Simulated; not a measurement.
# Counting the atoms in a cell of TiRu

TiRu, cubic, space group Pm3̄m (No. 221), with a = 3.046 Å. Cell and atoms were relaxed with PBEsol.

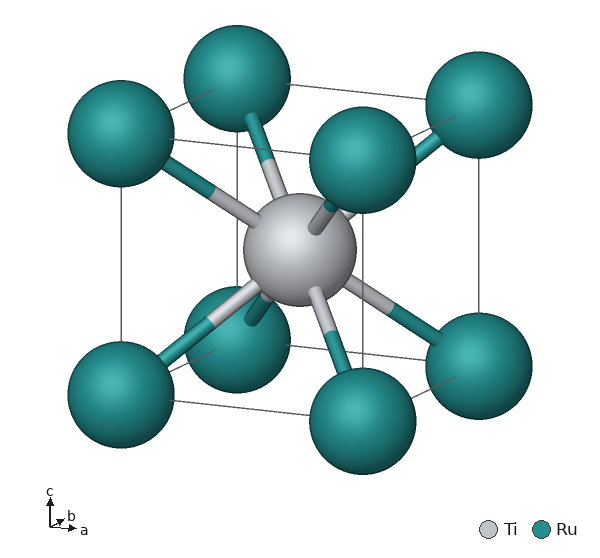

An atom on a face belongs half to this cell, one on an edge a quarter and one at a corner an eighth, since the neighbouring cells share it. That gives:

```
element        place  drawn  share of each  atoms
     Ti       inside      1              1      1
     Ru  at a corner      8            1/8      1
```

So the cell holds 1 Ti and 1 Ru, which is one formula unit of TiRu.

Its volume is 28.26 Å³ and the atoms in it weigh 148.94 u, so the density is 148.94 × 1.6605 / 28.26 = 8.75 g/cm³.

Measured cost: 1.8 s on 4 threads of AMD EPYC 9R45 (Zen 5), shared host (cell relaxation, PBEsol, TiRu, 2 atoms, k-mesh 16×16×16, cutoff 420 eV).
